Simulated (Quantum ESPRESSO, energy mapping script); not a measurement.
## NiI2: J from the energies of magnetic orders

How strongly do the moments of NiI2 couple under PBE+U (9 eV), QE, GBRV? The plan is to run several orders and fit a Heisenberg model.

Method: PBE with U = 9 eV on Ni d, ortho-atomic projectors; plane waves, U on orthogonalised atomic orbitals unless named otherwise, collinear spin, no spin–orbit coupling, in Quantum ESPRESSO 7.5.

The database entry behind the starting cell differs from later determinations by our own check (an axis about 0.9 % short against later determinations), so it need not match the best structure at ambient conditions.

### Step 1. The starting structure

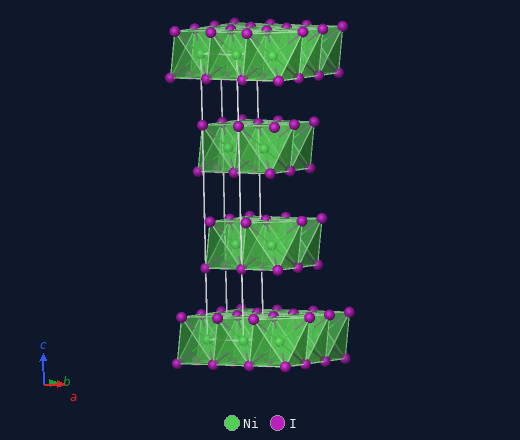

The cell as given, slightly off an axis (nickel green, iodine pink). 2×2×1 cells are drawn. This picture shows the conventional cell, with its axes. Bonds to atoms that aren't drawn are left out. Some periodic images of atoms are drawn too.

The U corrects the self-interaction that lets semilocal functionals spread d and f electrons too far. Its value here is typed, not computed. These runs use Quantum ESPRESSO.

### Step 2. Order 1: parallel, cell A of 6 atoms

Each cell gets its own parallel run on the same mesh, so that most of the mesh error cancels in the differences.

The potential files are GBRV's for PBE; pw.x takes the functional from them.

Input file pw.in:

```
&control
  calculation = 'scf'
  prefix = 'pw'
  outdir = './tmp/'
  pseudo_dir = './pseudo/'
  verbosity = 'low'
/
&system
  ibrav = 0
  nat = 6
  ntyp = 2
  ecutwfc = 45
  ecutrho = 360
  nbnd = 47
  occupations = 'smearing'
  smearing = 'fd'
  degauss = 0.00367493
  nspin = 2
  starting_magnetization(1) = 0.1111
/
&electrons
  conv_thr = 1.5e-08
  electron_maxstep = 120
  mixing_beta = 0.3
  mixing_mode = 'plain'
/
ATOMIC_SPECIES
  Ni 58.6934 Ni.upf
  I 126.9045 I.upf
CELL_PARAMETERS angstrom
  -1.94600000 3.37057087 0.00000000
  -5.83800000 -3.37057087 0.00000000
  1.94600000 1.12352362 6.54466667
ATOMIC_POSITIONS crystal
  Ni 0.50000000 0.50000000 0.00000000
  Ni 0.00000000 0.00000000 0.00000000
  I 0.50000000 0.75000000 0.75000000
  I 0.00000000 0.25000000 0.75000000
  I 0.50000000 0.25000000 0.25000000
  I 0.00000000 0.75000000 0.25000000
K_POINTS automatic
  6 4 4 0 0 0
HUBBARD {ortho-atomic}
U Ni-3d 9
```

Started as:

```bash
$ OMP_NUM_THREADS=1 mpirun -n 8 pw.x -nk 8 -in pw.in > pw.out
```

The program printed:

```text
Program PWSCF v.7.5 starts
[...]
unit-cell volume          =    1158.7518 (a.u.)^3
     number of atoms/cell      =            6
[...]
number of electrons       =        64.00
     number of Kohn-Sham states=           47
     kinetic-energy cutoff     =      45.0000  Ry
     charge density cutoff     =     360.0000  Ry
     scf convergence threshold =      1.5E-08
[...]
Exchange-correlation= SLA  PW   PBE  PBE
[...]
Hubbard projectors: ortho-atomic
     Hubbard parameters of DFT+U (Dudarev formulation) in eV:
[...]
atomic species   magnetization
[...]
4 Sym. Ops., with inversion, found
[...]
number of k points=    40  Fermi-Dirac smearing, width (Ry)=  0.0037
[...]
Number of occupied Hubbard levels =   16.0000
     Atomic wfc used for Hubbard projectors are orthogonalized
[...]
iteration #  1     ecut=    45.00 Ry     beta= 0.30
[...]
Number of occupied Hubbard levels =    9.1023
     total energy              =    -935.61681299 Ry
     estimated scf accuracy    <      40.81084762 Ry
     total magnetization       =     7.49 Bohr mag/cell
     absolute magnetization    =     7.96 Bohr mag/cell
     iteration #  2     ecut=    45.00 Ry     beta= 0.30
[...]
total energy              =    -945.82474443 Ry
     estimated scf accuracy    <      30.57434331 Ry
     total magnetization       =     0.24 Bohr mag/cell
     absolute magnetization    =     0.41 Bohr mag/cell
     iteration #  3     ecut=    45.00 Ry     beta= 0.30
[...]
total energy              =    -948.13615145 Ry
     estimated scf accuracy    <       2.07645580 Ry
     total magnetization       =     3.85 Bohr mag/cell
     absolute magnetization    =     3.88 Bohr mag/cell
     iteration #  4     ecut=    45.00 Ry     beta= 0.30
[...]
total energy              =    -948.78964929 Ry
     estimated scf accuracy    <       0.65362230 Ry
     total magnetization       =     4.00 Bohr mag/cell
     absolute magnetization    =     4.12 Bohr mag/cell
     iteration #  5     ecut=    45.00 Ry     beta= 0.30
[...]
total energy              =    -948.81697626 Ry
     estimated scf accuracy    <       0.56778609 Ry
     total magnetization       =     4.00 Bohr mag/cell
     absolute magnetization    =     4.06 Bohr mag/cell
     iteration #  6     ecut=    45.00 Ry     beta= 0.30
[...]
total energy              =    -948.87574122 Ry
     estimated scf accuracy    <       0.00758658 Ry
     total magnetization       =     4.00 Bohr mag/cell
     absolute magnetization    =     4.10 Bohr mag/cell
     iteration #  7     ecut=    45.00 Ry     beta= 0.30
[...]
total energy              =    -948.88056706 Ry
     estimated scf accuracy    <       0.02011843 Ry
     total magnetization       =     4.00 Bohr mag/cell
     absolute magnetization    =     4.11 Bohr mag/cell
     iteration #  8     ecut=    45.00 Ry     beta= 0.30
[...]
total energy              =    -948.87930424 Ry
     estimated scf accuracy    <       0.01483463 Ry
     total magnetization       =     4.00 Bohr mag/cell
     absolute magnetization    =     4.11 Bohr mag/cell
     iteration #  9     ecut=    45.00 Ry     beta= 0.30
[...]
total energy              =    -948.87961610 Ry
     estimated scf accuracy    <       0.00607388 Ry
     total magnetization       =     4.00 Bohr mag/cell
     absolute magnetization    =     4.10 Bohr mag/cell
     iteration # 10     ecut=    45.00 Ry     beta= 0.30
[...]
total energy              =    -948.87973489 Ry
     estimated scf accuracy    <       0.00589107 Ry
     total magnetization       =     4.00 Bohr mag/cell
     absolute magnetization    =     4.10 Bohr mag/cell
[...]
total energy              =    -948.87996165 Ry
[...]
iteration # 21     ecut=    45.00 Ry     beta= 0.30
[...]
total energy              =    -948.87996552 Ry
     estimated scf accuracy    <       0.00000104 Ry
     total magnetization       =     4.00 Bohr mag/cell
     absolute magnetization    =     4.09 Bohr mag/cell
     iteration # 22     ecut=    45.00 Ry     beta= 0.30
[...]
total energy              =    -948.87996977 Ry
     estimated scf accuracy    <       0.00000026 Ry
     total magnetization       =     4.00 Bohr mag/cell
     absolute magnetization    =     4.09 Bohr mag/cell
     iteration # 23     ecut=    45.00 Ry     beta= 0.30
[...]
total energy              =    -948.87997101 Ry
     estimated scf accuracy    <       0.00000009 Ry
[...]
eigenvalues:
[...]
eigenvectors (columns):
[...]
occupation matrix ns (before diag.):
[...]
SPIN  2
     eigenvalues:
[...]
eigenvectors (columns):
[...]
occupation matrix ns (before diag.):
       0.993 -0.000 -0.000  0.000  0.000
      -0.000  0.417  0.000  0.000  0.393
      -0.000  0.000  0.417  0.393  0.000
       0.000  0.000  0.393  0.724 -0.000
       0.000  0.393  0.000 -0.000  0.724
     Number of occupied Hubbard levels =   16.5161
 ------ SPIN UP ------------
          k = 0.0000 0.0000 0.0000 (  5887 PWs)   bands (ev):
   -99.6472 -99.6461 -60.0440 -60.0429 -59.9767 -59.9765 -59.9756 -59.9754
    -6.9926  -5.9432  -5.8660  -5.8469  -2.7270  -2.7263  -2.6929  -2.2178
    -1.9183  -1.9160  -1.7801  -1.7797  -1.7439  -1.6621   1.2903   1.4504
     1.9437   4.1987   4.3360   5.8801   5.8952   5.9368   6.0537   6.0537
     6.0584   6.0584   8.3589   9.8251  10.9582  10.9741  11.5108  12.6678
    12.6680  12.7391  12.9208  14.5731  15.0387  15.0390  15.4956
          k = 0.0000 0.0000 0.1487 (  5909 PWs)   bands (ev):
   -99.6472 -99.6461 -60.0440 -60.0429 -59.9767 -59.9764 -59.9756 -59.9754
    -6.8891  -6.1026  -5.9388  -5.7741  -2.7266  -2.7259  -2.6939  -2.2516
    -1.9133  -1.9072  -1.7800  -1.7797  -1.7394  -1.6622   1.4440   1.9030
     2.1272   3.9050   4.4535   4.9578   5.2758   5.7339   5.9150   5.9150
     6.1924   6.1924   8.8600  10.5883  11.0908  11.4658  12.0111  12.4103
    12.7832  12.7834  13.3982  14.2089  15.2132  15.2135  15.5874
          k =-0.0000 0.0000-0.2973 (  5902 PWs)   bands (ev):
[...]
13.0944  13.1350  14.0561  14.2528  14.9410  15.3046  15.3435
          k =-0.1250-0.0722 0.0496 (  5875 PWs)   bands (ev):
[...]
[... cut ...]
    13.2446  13.2792  13.8623  13.9147  13.9673  14.6575  15.0762
          k =-0.2083 0.0722 0.0496 (  5888 PWs)   bands (ev):
[...]
13.0289  13.5860  13.8357  13.8482  15.0084  15.6083  15.6167
          k =-0.2083 0.0722 0.1982 (  5909 PWs)   bands (ev):
[...]
13.3539  13.6712  13.7679  13.8951  14.5035  15.0311  15.1305
          k =-0.2083 0.0722-0.2478 (  5907 PWs)   bands (ev):
[...]
13.2893  13.4271  13.7029  13.7975  14.3291  15.0703  15.1644
          k =-0.2083 0.0722-0.0991 (  5892 PWs)   bands (ev):
[...]
13.1132  13.6099  14.1865  14.3298  14.8707  15.4873  15.5854
          k = 0.1667 0.2887-0.0991 (  5890 PWs)   bands (ev):
[...]
13.3803  13.3803  13.8518  13.8518  14.4117  14.4117  15.3728
          k = 0.1667 0.2887 0.0496 (  5899 PWs)   bands (ev):
[...]
13.3560  13.4695  13.5665  13.9355  14.3693  14.6850  15.1607
          k = 0.1667 0.2887-0.3965 (  5894 PWs)   bands (ev):
[...]
k =-0.1667 0.2887 0.0000 (  5910 PWs)   bands (ev):
[...]
k =-0.1667 0.2887 0.1487 (  5902 PWs)   bands (ev):
[...]
k =-0.1667 0.2887-0.2973 (  5912 PWs)   bands (ev):
[...]
k =-0.2917 0.2165 0.0496 (  5924 PWs)   bands (ev):
[...]
k =-0.2917 0.2165 0.1982 (  5908 PWs)   bands (ev):
[...]
k =-0.2917 0.2165-0.2478 (  5919 PWs)   bands (ev):
[...]
k =-0.2917 0.2165-0.0991 (  5905 PWs)   bands (ev):
[...]
k = 0.0833 0.4330-0.0991 (  5908 PWs)   bands (ev):
[...]
k = 0.0833 0.4330 0.0496 (  5919 PWs)   bands (ev):
[...]
k = 0.0833 0.4330-0.3965 (  5920 PWs)   bands (ev):
[...]
k = 0.2500-0.4330-0.0000 (  5916 PWs)   bands (ev):
[...]
k = 0.2500-0.4330 0.1487 (  5918 PWs)   bands (ev):
[...]
k = 0.2500-0.4330-0.2973 (  5912 PWs)   bands (ev):
[...]
k = 0.1250-0.5052 0.0496 (  5908 PWs)   bands (ev):
[...]
k = 0.1250-0.5052 0.1982 (  5916 PWs)   bands (ev):
[...]
k = 0.1250-0.5052-0.2478 (  5910 PWs)   bands (ev):
[...]
12.6254  12.6254  13.5521  13.5521  16.6283  16.6283  17.4816
          k = 0.1250-0.5052-0.0991 (  5906 PWs)   bands (ev):
[...]
12.7889  12.7889  13.3606  13.3607  16.3151  16.3152  16.7743
          k = 0.5000-0.2887-0.0991 (  5896 PWs)   bands (ev):
[...]
13.2507  13.2507  14.2246  14.2246  15.0322  15.0322  16.1047
          k = 0.5000-0.2887 0.0496 (  5910 PWs)   bands (ev):
[...]
12.5541  12.5541  13.5594  13.5594  16.4203  16.4204  17.3239
          k = 0.5000-0.2887-0.3965 (  5912 PWs)   bands (ev):
   -97.3500 -97.3493 -57.7814 -57.7807 -57.7622 -57.7621 -57.7615 -57.7614
    -5.7545  -5.7545  -5.4650  -5.4649  -0.7331  -0.7328  -0.5049  -0.5043
    -0.3757  -0.3754   1.5220   1.5220   2.0301   2.0301   4.2938   4.2938
     4.4349   4.4349   5.1260   5.1261   5.1363   5.1363   8.5317   8.5318
     8.7088   8.7089   8.9766   8.9768  11.0302  11.0303  11.6493  11.6493
    12.8862  12.8862  13.0671  13.0671  15.6883  15.6883  19.1645
     the Fermi energy is     7.2329 ev
!    total energy              =    -948.87997113 Ry
     estimated scf accuracy    <          6.3E-09 Ry
     smearing contrib. (-TS)   =      -0.00000000 Ry
     internal energy E=F+TS    =    -948.87997113 Ry
     The total energy is F=E-TS. E is the sum of the following terms:
     one-electron contribution =    -752.28819043 Ry
     hartree contribution      =     397.94003198 Ry
     xc contribution           =    -264.76458725 Ry
     ewald contribution        =    -329.96013228 Ry
     Hubbard energy            =       0.19290686 Ry
     total magnetization       =     4.00 Bohr mag/cell
     absolute magnetization    =     4.09 Bohr mag/cell
     convergence has been achieved in  25 iterations
=------------------------------------------------------------------------------=
   JOB DONE.
=------------------------------------------------------------------------------=
```

It took 1.8 min on 8 MPI ranks of Arm Neoverse V2, shared host; peak memory 1.9 GiB; 15 min of CPU time.

Spin moment in the sphere by atom:

```tsv
atom	spin moment in the sphere (μB)
Ni1	1.72
Ni2	1.72
I3	0.09
I4	0.09
I5	0.09
I6	0.09
```

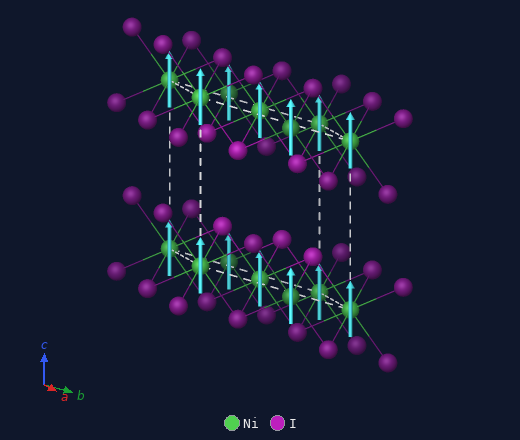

Spin moment in the sphere as arrows, the longest 1.72 μB. Up and down stand for the sign. Arrows give size and sign along the axis of quantisation, drawn up and down the page. Some periodic images of atoms are drawn too.

The run ends ferromagnetic.

### Step 3. Run 2 (compensated +−; cell A, 6 atoms)

This order reverses 4 of the 6 neighbours at 3.89 Å, 4 of the 6 neighbours at 6.74 Å and 4 of the 6 neighbours at 6.92 Å, counted for an average magnetic atom.

pw.in: that of step 2 with these lines changed.

```diff
@@ -10,6 +10,6 @@
   nat = 6
-  ntyp = 2
+  ntyp = 3
   ecutwfc = 45
   ecutrho = 360
-  nbnd = 47
+  nbnd = 45
   occupations = 'smearing'
@@ -19,2 +19,3 @@
   starting_magnetization(1) = 0.1111
+  starting_magnetization(2) = -0.1111
 /
@@ -27,3 +28,4 @@
 ATOMIC_SPECIES
-  Ni 58.6934 Ni.upf
+  Ni1 58.6934 Ni.upf
+  Ni2 58.6934 Ni.upf
   I 126.9045 I.upf
@@ -34,4 +36,4 @@
 ATOMIC_POSITIONS crystal
-  Ni 0.50000000 0.50000000 0.00000000
-  Ni 0.00000000 0.00000000 0.00000000
+  Ni1 0.50000000 0.50000000 0.00000000
+  Ni2 0.00000000 0.00000000 0.00000000
   I 0.50000000 0.75000000 0.75000000
@@ -43,2 +45,3 @@
 HUBBARD {ortho-atomic}
-U Ni-3d 9
+U Ni1-3d 9
+U Ni2-3d 9
```

The program printed:

```text
[banner, memory and clock lines left out]
Program PWSCF v.7.5 starts
[...]
unit-cell volume          =    1158.7518 (a.u.)^3
     number of atoms/cell      =            6
[...]
number of electrons       =        64.00
     number of Kohn-Sham states=           45
     kinetic-energy cutoff     =      45.0000  Ry
     charge density cutoff     =     360.0000  Ry
     scf convergence threshold =      1.5E-08
[...]
Exchange-correlation= SLA  PW   PBE  PBE
[...]
Hubbard projectors: ortho-atomic
     Hubbard parameters of DFT+U (Dudarev formulation) in eV:
[...]
atomic species   magnetization
[...]
4 Sym. Ops., with inversion, found
[...]
number of k points=    40  Fermi-Dirac smearing, width (Ry)=  0.0037
[...]
Number of occupied Hubbard levels =   16.0000
     Atomic wfc used for Hubbard projectors are orthogonalized
[...]
iteration #  1     ecut=    45.00 Ry     beta= 0.30
[...]
Number of occupied Hubbard levels =    8.9095
     total energy              =    -935.21843781 Ry
     estimated scf accuracy    <      41.65130117 Ry
     total magnetization       =    -0.00 Bohr mag/cell
     absolute magnetization    =     7.85 Bohr mag/cell
     iteration #  2     ecut=    45.00 Ry     beta= 0.30
[...]
total energy              =    -945.79439181 Ry
     estimated scf accuracy    <      31.28447578 Ry
     total magnetization       =     0.00 Bohr mag/cell
     absolute magnetization    =     0.41 Bohr mag/cell
     iteration #  3     ecut=    45.00 Ry     beta= 0.30
[...]
total energy              =    -948.06231244 Ry
     estimated scf accuracy    <       2.47503035 Ry
     total magnetization       =     0.00 Bohr mag/cell
     absolute magnetization    =     3.05 Bohr mag/cell
[...]
total energy              =    -948.87941351 Ry
[...]
iteration # 20     ecut=    45.00 Ry     beta= 0.30
[...]
total energy              =    -948.87941364 Ry
     estimated scf accuracy    <       0.00000003 Ry
     total magnetization       =     0.00 Bohr mag/cell
     absolute magnetization    =     3.87 Bohr mag/cell
     iteration # 21     ecut=    45.00 Ry     beta= 0.30
[...]
Magnetic moment per site  (integrated on atomic sphere of radius R)
     atom   1 (R=0.295)  charge= 16.7503  magn=  1.7233
     atom   2 (R=0.295)  charge= 16.7504  magn= -1.7233
[...]
k =-0.2083 0.0722 0.1982 (  5909 PWs)   bands (ev):
[...]
k =-0.2083 0.0722-0.2478 (  5907 PWs)   bands (ev):
[...]
k =-0.2083 0.0722-0.0991 (  5892 PWs)   bands (ev):
[...]
k = 0.1667 0.2887-0.0991 (  5890 PWs)   bands (ev):
[...]
k = 0.1667 0.2887 0.0496 (  5899 PWs)   bands (ev):
[...]
k = 0.1667 0.2887-0.3965 (  5894 PWs)   bands (ev):
[...]
k =-0.1667 0.2887 0.0000 (  5910 PWs)   bands (ev):
[...]
k =-0.1667 0.2887 0.1487 (  5902 PWs)   bands (ev):
[...]
k =-0.1667 0.2887-0.2973 (  5912 PWs)   bands (ev):
[...]
k =-0.2917 0.2165 0.0496 (  5924 PWs)   bands (ev):
[...]
k =-0.2917 0.2165 0.1982 (  5908 PWs)   bands (ev):
[...]
k =-0.2917 0.2165-0.2478 (  5919 PWs)   bands (ev):
[...]
k =-0.2917 0.2165-0.0991 (  5905 PWs)   bands (ev):
[...]
k = 0.0833 0.4330-0.0991 (  5908 PWs)   bands (ev):
[...]
k = 0.0833 0.4330 0.0496 (  5919 PWs)   bands (ev):
[...]
k = 0.0833 0.4330-0.3965 (  5920 PWs)   bands (ev):
[...]
k = 0.2500-0.4330-0.0000 (  5916 PWs)   bands (ev):
[...]
k = 0.2500-0.4330 0.1487 (  5918 PWs)   bands (ev):
[...]
k = 0.2500-0.4330-0.2973 (  5912 PWs)   bands (ev):
[...]
k = 0.1250-0.5052 0.0496 (  5908 PWs)   bands (ev):
[...]
k = 0.1250-0.5052 0.1982 (  5916 PWs)   bands (ev):
[...]
k = 0.1250-0.5052-0.2478 (  5910 PWs)   bands (ev):
[...]
k = 0.1250-0.5052-0.0991 (  5906 PWs)   bands (ev):
[...]
k = 0.5000-0.2887-0.0991 (  5896 PWs)   bands (ev):
[...]
k = 0.5000-0.2887 0.0496 (  5910 PWs)   bands (ev):
[...]
12.4612  12.5016  13.4474  13.5078  16.3062
          k = 0.5000-0.2887-0.3965 (  5912 PWs)   bands (ev):
[...]
4.2399   4.2520   4.3786   4.3930   5.1029   5.1062   5.9267   5.9598
     8.3199   8.5682   8.7928   8.8770  10.9842  11.0018  11.5787  11.5793
    12.7581  12.8609  12.9672  13.0211  15.5158
     the Fermi energy is     7.1855 ev
!    total energy              =    -948.87941366 Ry
     estimated scf accuracy    <       0.00000001 Ry
     smearing contrib. (-TS)   =      -0.00000000 Ry
     internal energy E=F+TS    =    -948.87941366 Ry
     The total energy is F=E-TS. E is the sum of the following terms:
     one-electron contribution =    -752.25165961 Ry
     hartree contribution      =     397.90333392 Ry
     xc contribution           =    -264.76248187 Ry
     ewald contribution        =    -329.96013228 Ry
     Hubbard energy            =       0.19152618 Ry
     total magnetization       =     0.00 Bohr mag/cell
     absolute magnetization    =     3.87 Bohr mag/cell
     convergence has been achieved in  21 iterations
```

Wall time 91 s (8 MPI ranks); peak memory 2 GiB; 12 min of CPU time.

Spin moment in the sphere by atom:

```tsv
atom	spin moment in the sphere (μB)
Ni1	1.72
Ni2	-1.72
I3	-0.03
I4	0.03
I5	-0.03
I6	0.03
```

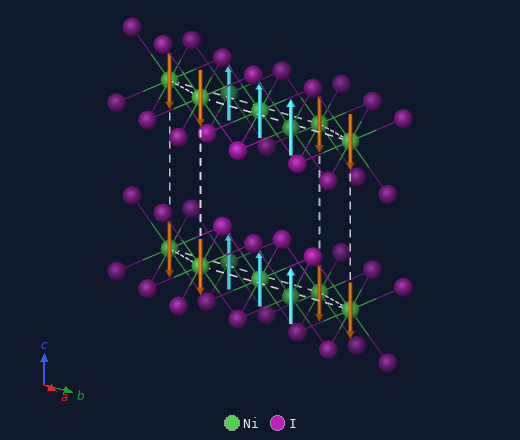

Spin moment in the sphere as arrows, the longest 1.72 μB. Up and down stand for the sign. Arrows give size and sign along the axis of quantisation, drawn up and down the page. The two directions have two colours. Some periodic images of atoms are drawn too.

The run ends antiferromagnetic, 3.79 meV a magnetic atom above the parallel order of its cell.

### Step 4. Run 3 (parallel; cell B, 9 atoms)

The parallel order again, as the reference for this cell.

Input file pw.in:

```
&control
  calculation = 'scf'
  prefix = 'pw'
  outdir = './tmp/'
  pseudo_dir = './pseudo/'
  verbosity = 'low'
/
&system
  ibrav = 0
  nat = 9
  ntyp = 2
  ecutwfc = 45
  ecutrho = 360
  nbnd = 68
  occupations = 'smearing'
  smearing = 'fd'
  degauss = 0.00367493
  nspin = 2
  starting_magnetization(1) = 0.1111
/
&electrons
  conv_thr = 2.2e-08
  electron_maxstep = 120
  mixing_beta = 0.3
  mixing_mode = 'plain'
/
ATOMIC_SPECIES
  Ni 58.6934 Ni.upf
  I 126.9045 I.upf
CELL_PARAMETERS angstrom
  -5.83800000 -3.37057087 0.00000000
  -5.83800000 3.37057087 0.00000000
  -1.94600000 -1.12352362 -6.54466667
ATOMIC_POSITIONS crystal
  Ni 0.66666667 0.66666667 0.00000000
  Ni 0.33333333 0.33333333 0.00000000
  Ni 0.00000000 0.00000000 0.00000000
  I 0.91666667 0.66666667 0.25000000
  I 0.58333333 0.33333333 0.25000000
  I 0.25000000 0.00000000 0.25000000
  I 0.41666667 0.66666667 0.75000000
  I 0.08333333 0.33333333 0.75000000
  I 0.75000000 0.00000000 0.75000000
K_POINTS automatic
  4 4 4 0 0 0
HUBBARD {ortho-atomic}
U Ni-3d 9
```

The program printed:

```text
[banner, memory and clock lines left out]
Program PWSCF v.7.5 starts
[...]
unit-cell volume          =    1738.1277 (a.u.)^3
     number of atoms/cell      =            9
[...]
number of electrons       =        96.00
     number of Kohn-Sham states=           68
     kinetic-energy cutoff     =      45.0000  Ry
     charge density cutoff     =     360.0000  Ry
[...]
The total energy is F=E-TS. E is the sum of the following terms:
     one-electron contribution =   -1128.43187304 Ry
     hartree contribution      =     596.90891619 Ry
     xc contribution           =    -397.14635300 Ry
     ewald contribution        =    -494.94019843 Ry
     Hubbard energy            =       0.28936679 Ry
     total magnetization       =     6.00 Bohr mag/cell
     absolute magnetization    =     6.13 Bohr mag/cell
     convergence has been achieved in  26 iterations
[key lines of the parts left out:]
!    total energy              =   -1423.32014149 Ry
the Fermi energy is     7.2155 ev
```

Wall time 3.2 min (8 MPI ranks); peak memory 2.9 GiB; 26 min of CPU time.

The run ends ferromagnetic. For each magnetic atom its energy differs from the parallel run of the first cell by -0.84 meV, an error that one common reference would have brought in.

[end of part 1 of 2]

[Logs and program files are shortened in this print: banners, set-up blocks, solver, clock and traceback lines can be left out without a mark of their own.]

[Logs are printed without paths, hosts, clocks, repeated set-up lines and the standing remarks that a program may print on its own settings, such as how far it seeks lower states.]

[Hosts, paths, dates, database ids (printed as entryN), source tags and the programs' standing remarks are cut or masked in the printed files.]

[Where a cell is said to come from a database of computed structures, the database is the Materials Project.]
